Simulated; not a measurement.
# ScSi2: energies, forces and stress near the listed structure

A set of self-consistent runs on ScSi2 under further strains and shifts, swapped elements, distortions that keep the symmetry, to map its energy surface near the listed cell.

Program: an electronic-structure code. Level of theory: DFT PBE, scalar-relativistic, plane waves, PAW. These are calculated values, not measurements.

2 further runs of the same task are left out: 1 that didn't finish, 1 set aside as unsound or not needed.

### 1 The structure to begin with

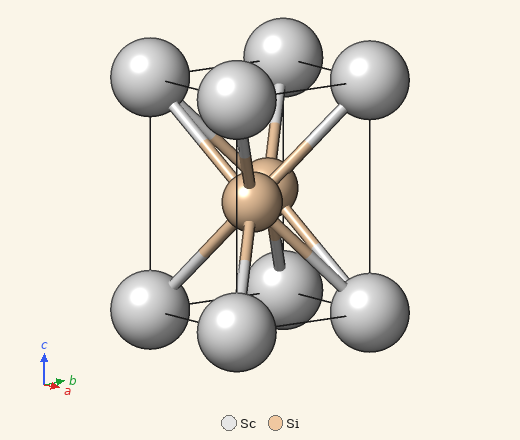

Start, viewed slightly off an axis; scandium white, silicon light orange. Atoms on the faces are drawn again on the opposite ones.

Coordinates:

```cif
data_structure
_symmetry_space_group_name_H-M 'P 1'
_symmetry_Int_Tables_number 1
_cell_length_a 3.6600
_cell_length_b 3.6600
_cell_length_c 3.8700
_cell_angle_alpha 90.000
_cell_angle_beta 90.000
_cell_angle_gamma 120.000
_cell_volume 44.90
loop_
_atom_site_label
_atom_site_type_symbol
_atom_site_fract_x
_atom_site_fract_y
_atom_site_fract_z
_atom_site_occupancy
Sc1 Sc 0.00000 0.00000 0.00000 1
Si1 Si 0.33333 0.66667 0.50000 1
Si2 Si 0.66667 0.33333 0.50000 1
```

The structure comes from the Crystallography Open Database.

### 2 A change within the space group

The change: strain xx, yy, zz, yz, xz, xy = +4.7, +4.7, +3.2, +0.0, +0.0, +0.0 %.

input.yaml

```yaml
crystal:
  lattice:
    - [3.83205525, 0.0, 0.0]
    - [-1.916027625, 3.3186571952, 0.0]
    - [0.0, 0.0, 3.9938787]
  atoms:
    - { symbol: Sc, position: [0.0, 0.0, 0.0] }
    - { symbol: Si, position: [0.3333333333, 0.6666666667, 0.5] }
    - { symbol: Si, position: [0.6666666667, 0.3333333333, 0.5] }
basis:
  ecutwfc: 420
kpoints:
  mp_grid: { grid: [15, 15, 12] }
hamiltonian:
  xc: pbe
scf:
  occupations: { method: gaussian, width: 0.1 }
output:
  forces: true
  stress: true
  eigenvalues: true
```

Launch:

```bash
> dft run input.yaml --threads 1 --pin off --max-ram 1331MiB --backend cpu --events-out ev --progress --plain --runs-dir out
```

Output, cut to the lines that bear on the results:

```text
Warning: RAYON_NUM_THREADS=1 ignored (pool sized by the plan → 1); use --threads N
[...]
Pseudopotentials: kind: paw
Pseudopotential: Sc, paw, valence charge 11, recommended cutoff 420 eV (normal), Sc.paw
Pseudopotential: Si, paw, valence charge 4, recommended cutoff 420 eV (normal), Si.paw
Functional definition: PBE
[...]
Crystal: 3 atoms, lattice volume = 50.791 Å³
Basis set: ecut = 420 eV, 985 PW (Γ), exchange–correlation on 54×54×54 points (8 copies of the dense FFT grid, shifted against one another)
Bands: 14, of which v1, the nominal top of the filled ones, is band 10 counted from 1 (9 counted from 0)
Symmetry: 24 space group operations
Space group: P6/mmm (ITA 191), of the structure as read, at distance tolerance 3.7e-5 Å
k-points: 189 of 2700
[...]
SCF iter   1: F=—  HF=-3408.287069 eV  |F-HF|=—  |Δ(HF+E_count)|=         —  Δρ=2.27e-3  dr2=4.30e-3  ethr=1.77e-3  ⟨swp⟩=5.0  Hψ=14958  notcnv=0
[...]
SCF iter   6: F=-3408.286085 eV  HF=-3408.286085 eV  |F-HF|=1.96e-8  |Δ(HF+E_count)|=   1.69e-8  Δρ=5.04e-6  dr2=2.52e-8  ethr=5.26e-10  ⟨swp⟩=5.6  Hψ=11377  notcnv=0
[...]
SCF converged after 6 iterations
Free energy (F): -3408.286085 eV
[...]
E sigma→0 (E₀):  -3408.282111 eV
Entropy (-TS):   -0.007948 eV (-2.649 meV/atom)
Fermi energy:    10.990662 eV
[...]
--- Forces (eV/Å), atoms counted from 1 ---
  atom   1  Sc    -0.00000000    -0.00000000     0.00000000
  atom   2  Si     0.00000000    -0.00000000     0.00000000
  atom   3  Si     0.00000000     0.00000000     0.00000000
[...]
--- Stress (GPa, compression-positive) ---
       11.217295       0.000000       0.000000
       -0.000000      11.217295       0.000000
        0.000000       0.000000      -7.481365
  P = ⅓ Tr σ = 4.9844 GPa (49.844 kbar)
--- Band table (eV; the first three rows and the last of 189) ---
  k-point 0: bands = ["-38.9491", "-17.5866", "-17.5730", "-17.5730", "-2.0552", "7.6976", "7.6976", "7.7283", "9.3121", "11.2372", "12.0098", "12.0098", "12.4548", "12.4548"]
[...]
```

Run time: 20 s. Hardware: 1 thread of an x86-64 CPU, shared host; peak memory 0.42 GiB.

### 3 A change within the space group

Against the listed cell: strain xx, yy, zz, yz, xz, xy = +0.3, +0.3, +9.3, +0.0, +0.0, +0.0 %.

Changes to input.yaml since step 2:

```diff
@@ -2,5 +2,5 @@
   lattice:
-    - [3.83205525, 0.0, 0.0]
-    - [-1.916027625, 3.3186571952, 0.0]
-    - [0.0, 0.0, 3.9938787]
+    - [3.670319907, 0.0, 0.0]
+    - [-1.8351599535, 3.1785902794, 0.0]
+    - [0.0, 0.0, 4.2292134]
   atoms:
@@ -21 +21,5 @@
   eigenvalues: true
+  write_density: true
+  write_potential: true
+  elf: true
+  volumetric_format: npy
```

Launch:

```bash
> dft run input.yaml --threads 1 --pin off --max-ram 1331MiB --backend cpu --events-out ev --progress --plain --runs-dir out
```

Output, cut to the lines that bear on the results:

```text
Warning: RAYON_NUM_THREADS=1 ignored (pool sized by the plan → 1); use --threads N
[...]
Pseudopotentials: kind: paw
Pseudopotential: Sc, paw, valence charge 11, recommended cutoff 420 eV (normal), Sc.paw
Pseudopotential: Si, paw, valence charge 4, recommended cutoff 420 eV (normal), Si.paw
Functional definition: PBE
[...]
Crystal: 3 atoms, lattice volume = 49.340 Å³
Basis set: ecut = 420 eV, 975 PW (Γ), exchange–correlation on 50×50×60 points (8 copies of the dense FFT grid, shifted against one another)
Bands: 14, of which v1, the nominal top of the filled ones, is band 10 counted from 1 (9 counted from 0)
Symmetry: 24 space group operations
Space group: P6/mmm (ITA 191), of the structure as read, at distance tolerance 3.7e-5 Å
k-points: 189 of 2700
[...]
SCF iter   1: F=—  HF=-3407.595715 eV  |F-HF|=—  |Δ(HF+E_count)|=         —  Δρ=2.62e-3  dr2=3.59e-3  ethr=1.77e-3  ⟨swp⟩=5.0  Hψ=15000  notcnv=0
[...]
SCF iter   7: F=-3407.594611 eV  HF=-3407.594611 eV  |F-HF|=6.90e-8  |Δ(HF+E_count)|=   4.15e-7  Δρ=6.82e-6  dr2=8.23e-8  ethr=5.26e-10  ⟨swp⟩=7.2  Hψ=15187  notcnv=0
[...]
SCF converged after 7 iterations
Free energy (F): -3407.594611 eV
[...]
E sigma→0 (E₀):  -3407.590146 eV
Entropy (-TS):   -0.008930 eV (-2.977 meV/atom)
Fermi energy:    11.428311 eV
[...]
--- Forces (eV/Å), atoms counted from 1 ---
  atom   1  Sc    -0.00000000     0.00000000     0.00000000
  atom   2  Si     0.00000000     0.00000000     0.00000000
  atom   3  Si     0.00000000    -0.00000000     0.00000000
[...]
--- Stress (GPa, compression-positive) ---
       28.578886      -0.000000      -0.000000
       -0.000000      28.578886      -0.000000
       -0.000000      -0.000000     -11.184627
  P = ⅓ Tr σ = 15.3244 GPa (153.244 kbar)
--- Band table (eV; the first three rows and the last of 189) ---
  k-point 0: bands = ["-38.5737", "-17.2429", "-17.1689", "-17.1689", "-2.1543", "7.2016", "8.3644", "8.3644", "9.2472", "12.6968", "12.6968", "12.9013", "12.9013", "12.9397"]
[...]
```

It took 23 s on 1 thread of an x86-64 CPU, shared host; peak memory 0.41 GiB.

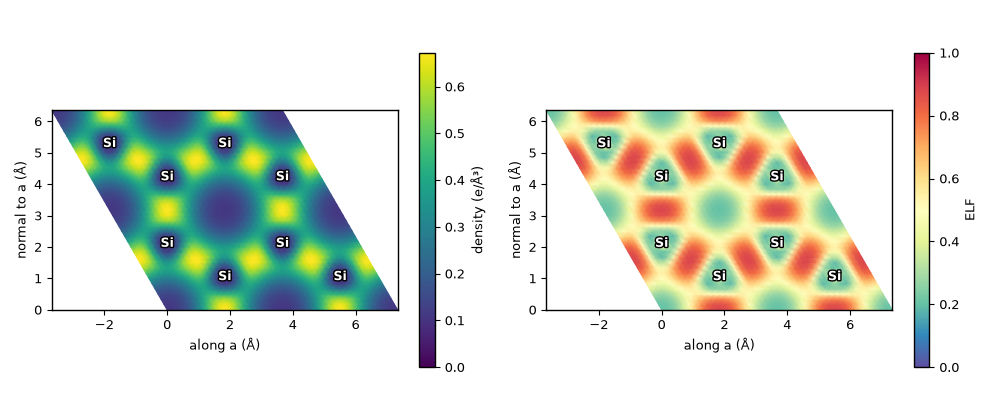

Density (left) and ELF (right) in a lattice plane of the grid's cell (edges 3.67 and 3.67 Å, at 0.500 of the third edge), which holds Si. Only atoms in the plane are labelled. Both are smooth fields of the valence electrons: close to the nuclei they are not physical.

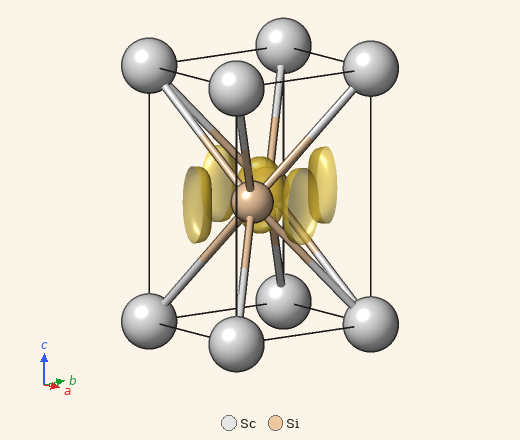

Surface of ELF = 0.82, drawn in one cell.

The highest ELF values outside the cores: 0.88 on the Si–Si line, 1.1 Å from Si.

### 4 Variant: occupations.method tetrahedron_uncorrected, n_extra_bands 16, width left out

Changes to input.yaml since step 3:

```diff
@@ -16,10 +16,7 @@
 scf:
-  occupations: { method: gaussian, width: 0.1 }
+  occupations: { method: tetrahedron_uncorrected }
+  n_extra_bands: 16
 output:
   forces: true
+  eigenvalues: true
   stress: true
-  eigenvalues: true
-  write_density: true
-  write_potential: true
-  elf: true
-  volumetric_format: npy
```

Launch:

```bash
> dft run input.yaml --threads 1 --pin off --max-ram 1331MiB --backend cpu --events-out ev --progress --plain --runs-dir out
```

Output, cut to the lines that bear on the results:

```text
Warning: RAYON_NUM_THREADS=1 ignored (pool sized by the plan → 1); use --threads N
scf.n_extra_bands = 16 over 10 filled bands (N_el = 19.0): the run solves 26 bands
[...]
Pseudopotentials: kind: paw
Pseudopotential: Sc, paw, valence charge 11, recommended cutoff 420 eV (normal), Sc.paw
Pseudopotential: Si, paw, valence charge 4, recommended cutoff 420 eV (normal), Si.paw
Functional definition: PBE
[...]
Crystal: 3 atoms, lattice volume = 49.340 Å³
Basis set: ecut = 420 eV, 975 PW (Γ), exchange–correlation on 50×50×60 points (8 copies of the dense FFT grid, shifted against one another)
Bands: 26, of which v1, the nominal top of the filled ones, is band 10 counted from 1 (9 counted from 0)
Symmetry: 24 space group operations
Space group: P6/mmm (ITA 191), of the structure as read, at distance tolerance 3.7e-5 Å
k-points: 189 of 2700
[...]
SCF iter   1: F=—  HF=-3407.559837 eV  |F-HF|=—  |Δ(HF+E_count)|=         —  Δρ=2.71e-3  dr2=4.28e-3  ethr=1.77e-3  ⟨swp⟩=5.4  Hψ=24816  notcnv=0  defer=819
[...]
SCF iter   8: F=-3407.558750 eV  HF=-3407.558750 eV  |F-HF|=4.02e-9  |Δ(HF+E_count)|=   2.81e-8  Δρ=2.05e-6  dr2=4.46e-9  ethr=5.26e-10  ⟨swp⟩=7.7  Hψ=19601  notcnv=0
[...]
SCF converged after 8 iterations
Free energy (F): -3407.558750 eV
[...]
E sigma→0 (E₀):  -3407.558750 eV
Entropy (-TS):   -0.000008 eV (-0.003 meV/atom)
Fermi energy:    11.433327 eV
[...]
--- Forces (eV/Å), atoms counted from 1 ---
  atom   1  Sc     0.00000000    -0.00000000     0.00000000
  atom   2  Si    -0.00000000     0.00000000     0.00000000
  atom   3  Si     0.00000000    -0.00000000     0.00000000
[...]
--- Stress (GPa, compression-positive) ---
       28.519408      -0.000000      -0.000000
        0.000000      28.519408      -0.000000
       -0.000000      -0.000000     -10.980180
  P = ⅓ Tr σ = 15.3529 GPa (153.529 kbar)
--- Band table (eV; the first three rows and the last of 189) ---
[... band rows left out ...]
[...]
```

Wall time 24 s (1 thread of an x86-64 CPU, shared host); peak memory 0.48 GiB.

| run | ending | energy change | pressure (GPa) | gap (eV) | force (eV/Å) | cycles | time |
| --- | --- | --- | --- | --- | --- | --- | --- |
| step 3 | converged | 0 | 15.3 | 0.00 | 0.00 | 7 | 23 s |
| variant | converged | +10.5 meV/atom (σ→0) | 15.4 | 0.00 | 0.00 | 8 | 24 s |

Changing the smearing and band count moves the energy by +10.5 meV/atom (σ→0 values).

### 5 A change within the space group

Against the listed cell: strain xx, yy, zz, yz, xz, xy = -0.5, -0.5, -6.5, +0.0, +0.0, +0.0 %.

Changes to input.yaml since step 3:

```diff
@@ -2,5 +2,5 @@
   lattice:
-    - [3.670319907, 0.0, 0.0]
-    - [-1.8351599535, 3.1785902794, 0.0]
-    - [0.0, 0.0, 4.2292134]
+    - [3.6407105174, 0.0, 0.0]
+    - [-1.8203552587, 3.1529477959, 0.0]
+    - [0.0, 0.0, 3.6174051]
   atoms:
@@ -21,5 +21 @@
   eigenvalues: true
-  write_density: true
-  write_potential: true
-  elf: true
-  volumetric_format: npy
```

Launch:

```bash
> dft run input.yaml --threads 1 --pin off --max-ram 1331MiB --backend cpu --events-out ev --progress --plain --runs-dir out
```

Output, cut to the lines that bear on the results:

```text
Warning: RAYON_NUM_THREADS=1 ignored (pool sized by the plan → 1); use --threads N
[...]
Pseudopotentials: kind: paw
Pseudopotential: Sc, paw, valence charge 11, recommended cutoff 420 eV (normal), Sc.paw
Pseudopotential: Si, paw, valence charge 4, recommended cutoff 420 eV (normal), Si.paw
Functional definition: PBE
[...]
Crystal: 3 atoms, lattice volume = 41.524 Å³
Basis set: ecut = 420 eV, 769 PW (Γ), exchange–correlation on 50×50×50 points (8 copies of the dense FFT grid, shifted against one another)
Bands: 14, of which v1, the nominal top of the filled ones, is band 10 counted from 1 (9 counted from 0)
Symmetry: 24 space group operations
Space group: P6/mmm (ITA 191), of the structure as read, at distance tolerance 3.5e-5 Å
k-points: 189 of 2700
[...]
SCF iter   1: F=—  HF=-3407.431713 eV  |F-HF|=—  |Δ(HF+E_count)|=         —  Δρ=2.21e-3  dr2=3.23e-3  ethr=1.77e-3  ⟨swp⟩=5.0  Hψ=15317  notcnv=0
[...]
SCF iter   6: F=-3407.431078 eV  HF=-3407.431078 eV  |F-HF|=7.98e-8  |Δ(HF+E_count)|=   7.50e-8  Δρ=1.09e-5  dr2=9.09e-8  ethr=5.26e-10  ⟨swp⟩=5.7  Hψ=12067  notcnv=0
[...]
SCF converged after 6 iterations
Free energy (F): -3407.431078 eV
[...]
E sigma→0 (E₀):  -3407.427298 eV
Entropy (-TS):   -0.007559 eV (-2.520 meV/atom)
Fermi energy:    13.750692 eV
[...]
--- Forces (eV/Å), atoms counted from 1 ---
  atom   1  Sc     0.00000000    -0.00000000     0.00000000
  atom   2  Si     0.00000000     0.00000000    -0.00000000
  atom   3  Si    -0.00000000    -0.00000000     0.00000000
[...]
--- Stress (GPa, compression-positive) ---
       48.623578       0.000000      -0.000000
        0.000000      48.623578      -0.000000
       -0.000000      -0.000000      15.018396
  P = ⅓ Tr σ = 37.4219 GPa (374.219 kbar)
--- Band table (eV; the first three rows and the last of 189) ---
  k-point 0: bands = ["-35.4940", "-14.2114", "-14.1660", "-14.1660", "-0.3919", "9.9258", "9.9258", "10.8207", "11.6385", "14.6615", "14.7153", "14.7153", "15.5847", "15.5847"]
[...]
```

Run time: 13 s. Hardware: 1 thread of an x86-64 CPU, shared host; peak memory 0.4 GiB.

### 6 Variant: n_extra_bands 16

Changes to input.yaml since step 5:

```diff
@@ -17,5 +17,6 @@
   occupations: { method: gaussian, width: 0.1 }
+  n_extra_bands: 16
 output:
   forces: true
+  eigenvalues: true
   stress: true
-  eigenvalues: true
```

Launch:

```bash
> dft run input.yaml --threads 1 --pin off --max-ram 1331MiB --backend cpu --events-out ev --progress --plain --runs-dir out
```

Output, cut to the lines that bear on the results:

```text
Warning: RAYON_NUM_THREADS=1 ignored (pool sized by the plan → 1); use --threads N
scf.n_extra_bands = 16 over 10 filled bands (N_el = 19.0): the run solves 26 bands
[...]
Pseudopotentials: kind: paw
Pseudopotential: Sc, paw, valence charge 11, recommended cutoff 420 eV (normal), Sc.paw
Pseudopotential: Si, paw, valence charge 4, recommended cutoff 420 eV (normal), Si.paw
Functional definition: PBE
[...]
Crystal: 3 atoms, lattice volume = 41.524 Å³
Basis set: ecut = 420 eV, 769 PW (Γ), exchange–correlation on 50×50×50 points (8 copies of the dense FFT grid, shifted against one another)
Bands: 26, of which v1, the nominal top of the filled ones, is band 10 counted from 1 (9 counted from 0)
Symmetry: 24 space group operations
Space group: P6/mmm (ITA 191), of the structure as read, at distance tolerance 3.5e-5 Å
k-points: 189 of 2700
[...]
SCF iter   1: F=—  HF=-3407.431645 eV  |F-HF|=—  |Δ(HF+E_count)|=         —  Δρ=2.47e-3  dr2=4.16e-3  ethr=1.77e-3  ⟨swp⟩=5.0  Hψ=24758  notcnv=0  defer=626
[...]
SCF iter   8: F=-3407.431078 eV  HF=-3407.431078 eV  |F-HF|=2.86e-9  |Δ(HF+E_count)|=   2.79e-8  Δρ=2.25e-6  dr2=3.17e-9  ethr=5.26e-10  ⟨swp⟩=9.0  Hψ=21920  notcnv=0
[...]
SCF converged after 8 iterations
Free energy (F): -3407.431078 eV
[...]
E sigma→0 (E₀):  -3407.427298 eV
Entropy (-TS):   -0.007560 eV (-2.520 meV/atom)
Fermi energy:    13.750685 eV
[...]
--- Forces (eV/Å), atoms counted from 1 ---
  atom   1  Sc     0.00000000    -0.00000000     0.00000000
  atom   2  Si     0.00000000     0.00000000    -0.00000000
  atom   3  Si    -0.00000000    -0.00000000     0.00000000
[...]
--- Stress (GPa, compression-positive) ---
       48.624063      -0.000000      -0.000000
        0.000000      48.624063      -0.000000
       -0.000000      -0.000000      15.018193
  P = ⅓ Tr σ = 37.4221 GPa (374.221 kbar)
--- Band table (eV; the first three rows and the last of 189) ---
[... band rows left out ...]
[...]
```

Run time: 20 s. Hardware: 1 thread of an x86-64 CPU, shared host; peak memory 0.46 GiB.

| run | ending | energy change | pressure (GPa) | gap (eV) | force (eV/Å) | cycles | time |
| --- | --- | --- | --- | --- | --- | --- | --- |
| step 5 | converged | 0 | 37.4 | 0.00 | 0.00 | 6 | 13 s |
| variant | converged | 0.0 meV/atom | 37.4 | 0.00 | 0.00 | 8 | 20 s |

The changed band count doesn't alter the result here (within 0.5 meV/atom). Cost: 8 SCF cycles against 6, 20 s against 13 s.

### 7 Substitution of an element, cell strained: Sc → Ga, first probe

What differs from the listed cell: Ga takes all sites of Sc, and lengths are scaled by 0.927 as a first guess of the size; strain xx, yy, zz, yz, xz, xy = +1.2, +1.2, +1.2, +0.0, +0.0, +0.0 %.

input.yaml

```yaml
crystal:
  lattice:
    - [3.4322009884, 0.0, 0.0]
    - [-1.7161004942, 2.9723732469, 0.0]
    - [0.0, 0.0, 3.6291318318]
  atoms:
    - { symbol: Ga, position: [0.0, 0.0, 0.0] }
    - { symbol: Si, position: [0.3333333333, 0.6666666667, 0.5] }
    - { symbol: Si, position: [0.6666666667, 0.3333333333, 0.5] }
basis:
  ecutwfc: 420
kpoints:
  mp_grid: { grid: [6, 6, 6] }
hamiltonian:
  xc: pbe
scf:
  occupations: { method: gaussian, width: 0.1 }
output:
  forces: true
  stress: true
  eigenvalues: true
```

Launch:

```bash
> dft run input.yaml --threads 1 --pin off --max-ram 1331MiB --backend cpu --events-out ev --progress --plain --runs-dir out
```

Output, cut to the lines that bear on the results:

```text
Warning: RAYON_NUM_THREADS=1 ignored (pool sized by the plan → 1); use --threads N
[...]
Pseudopotentials: kind: paw
Pseudopotential: Ga, paw, valence charge 13, recommended cutoff 420 eV (normal), Ga.paw
Pseudopotential: Si, paw, valence charge 4, recommended cutoff 420 eV (normal), Si.paw
Functional definition: PBE
[...]
Crystal: 3 atoms, lattice volume = 37.024 Å³
Basis set: ecut = 420 eV, 721 PW (Γ), exchange–correlation on 48×48×50 points (8 copies of the dense FFT grid, shifted against one another)
Bands: 15, of which v1, the nominal top of the filled ones, is band 11 counted from 1 (10 counted from 0)
Symmetry: 24 space group operations
Space group: P6/mmm (ITA 191), of the structure as read, at distance tolerance 3.3e-5 Å
k-points: 28 of 216
[...]
SCF iter   1: F=—  HF=-5049.798602 eV  |F-HF|=—  |Δ(HF+E_count)|=         —  Δρ=4.19e-3  dr2=6.67e-3  ethr=1.77e-3  ⟨swp⟩=5.5  Hψ=2391  notcnv=0
[...]
SCF iter   7: F=-5049.797110 eV  HF=-5049.797110 eV  |F-HF|=3.86e-9  |Δ(HF+E_count)|=   4.25e-7  Δρ=3.52e-6  dr2=4.96e-9  ethr=4.76e-10  ⟨swp⟩=4.0  Hψ=1831  notcnv=0
[...]
SCF converged after 7 iterations
Free energy (F): -5049.797110 eV
[...]
E sigma→0 (E₀):  -5049.794697 eV
Entropy (-TS):   -0.004826 eV (-1.609 meV/atom)
Fermi energy:    14.051242 eV
[...]
--- Forces (eV/Å), atoms counted from 1 ---
  atom   1  Ga     0.00000000    -0.00000000     0.00000000
  atom   2  Si    -0.00000000     0.00000000     0.00000000
  atom   3  Si    -0.00000000    -0.00000000     0.00000000
[...]
--- Stress (GPa, compression-positive) ---
      106.475126       0.000000       0.000000
        0.000000     106.475126       0.000000
        0.000000       0.000000      27.402540
  P = ⅓ Tr σ = 80.1176 GPa (801.176 kbar)
--- Band table (eV; the first three rows and the last of 28) ---
  k-point 0: bands = ["-2.0302", "-1.1339", "-1.1339", "-1.1105", "-1.1105", "-1.1025", "8.7342", "10.9386", "11.4602", "11.4602", "13.7489", "13.7489", "16.9269", "18.7164", "23.0400"]
[...]
```

Wall time 3.1 s (1 thread of an x86-64 CPU, shared host); peak memory 0.31 GiB.

### 8 Substitution of an element, cell strained: Sc → Ga

Changes to input.yaml since step 7:

```diff
@@ -12,3 +12,3 @@
 kpoints:
-  mp_grid: { grid: [6, 6, 6] }
+  mp_grid: { grid: [15, 15, 12] }
 hamiltonian:
```

Launch:

```bash
> dft run input.yaml --threads 1 --pin off --max-ram 1331MiB --backend cpu --events-out ev --progress --plain --runs-dir out
```

Output, cut to the lines that bear on the results:

```text
Warning: RAYON_NUM_THREADS=1 ignored (pool sized by the plan → 1); use --threads N
[...]
Pseudopotentials: kind: paw
Pseudopotential: Ga, paw, valence charge 13, recommended cutoff 420 eV (normal), Ga.paw
Pseudopotential: Si, paw, valence charge 4, recommended cutoff 420 eV (normal), Si.paw
Functional definition: PBE
[...]
Crystal: 3 atoms, lattice volume = 37.024 Å³
Basis set: ecut = 420 eV, 721 PW (Γ), exchange–correlation on 48×48×50 points (8 copies of the dense FFT grid, shifted against one another)
Bands: 15, of which v1, the nominal top of the filled ones, is band 11 counted from 1 (10 counted from 0)
Symmetry: 24 space group operations
Space group: P6/mmm (ITA 191), of the structure as read, at distance tolerance 3.3e-5 Å
k-points: 189 of 2700
[...]
SCF iter   1: F=—  HF=-5049.700194 eV  |F-HF|=—  |Δ(HF+E_count)|=         —  Δρ=3.67e-3  dr2=3.88e-3  ethr=1.77e-3  ⟨swp⟩=5.5  Hψ=16255  notcnv=0
[...]
SCF iter   7: F=-5049.699739 eV  HF=-5049.699739 eV  |F-HF|=8.96e-8  |Δ(HF+E_count)|=   2.23e-7  Δρ=1.67e-5  dr2=7.35e-8  ethr=4.76e-10  ⟨swp⟩=3.7  Hψ=11478  notcnv=0
[...]
SCF converged after 7 iterations
Free energy (F): -5049.699739 eV
[...]
E sigma→0 (E₀):  -5049.696455 eV
Entropy (-TS):   -0.006568 eV (-2.189 meV/atom)
Fermi energy:    14.043100 eV
[...]
--- Forces (eV/Å), atoms counted from 1 ---
  atom   1  Ga    -0.00000000     0.00000000     0.00000000
  atom   2  Si     0.00000000     0.00000000     0.00000000
  atom   3  Si     0.00000000    -0.00000000     0.00000000
[...]
--- Stress (GPa, compression-positive) ---
      107.582058       0.000000       0.000000
        0.000000     107.582058       0.000000
        0.000000       0.000000      29.175597
  P = ⅓ Tr σ = 81.4466 GPa (814.466 kbar)
--- Band table (eV; the first three rows and the last of 189) ---
  k-point 0: bands = ["-2.0111", "-1.1642", "-1.1642", "-1.1324", "-1.1324", "-1.1205", "8.7429", "10.9389", "11.5033", "11.5033", "13.7670", "13.7670", "16.9378", "18.7164", "23.0588"]
[...]
```

Wall time 14 s (1 thread of an x86-64 CPU, shared host); peak memory 0.4 GiB.

### 9 All points side by side

```
step                                                case  energy (meV/atom)  pressure (GPa)  largest force (eV/Å)  gap on the mesh (eV)
   2                     a change within the space group               +0.0             5.0                  0.00                  0.00
   3                     a change within the space group             +230.7            15.3                  0.00                  0.00
   5                     a change within the space group             +284.9            37.4                  0.00                  0.00
   8  substitution of an element, cell strained: Sc → Ga                n/a            81.4                  0.00                  0.00
```

Energies are counted from step 2, with the smearing taken to zero. Other atoms or functionals have another zero of energy (n/a). A gap of 0.00 means none on the mesh at this level.

What this shows: The distorted cells of the listed formula and level show no gap on the mesh.
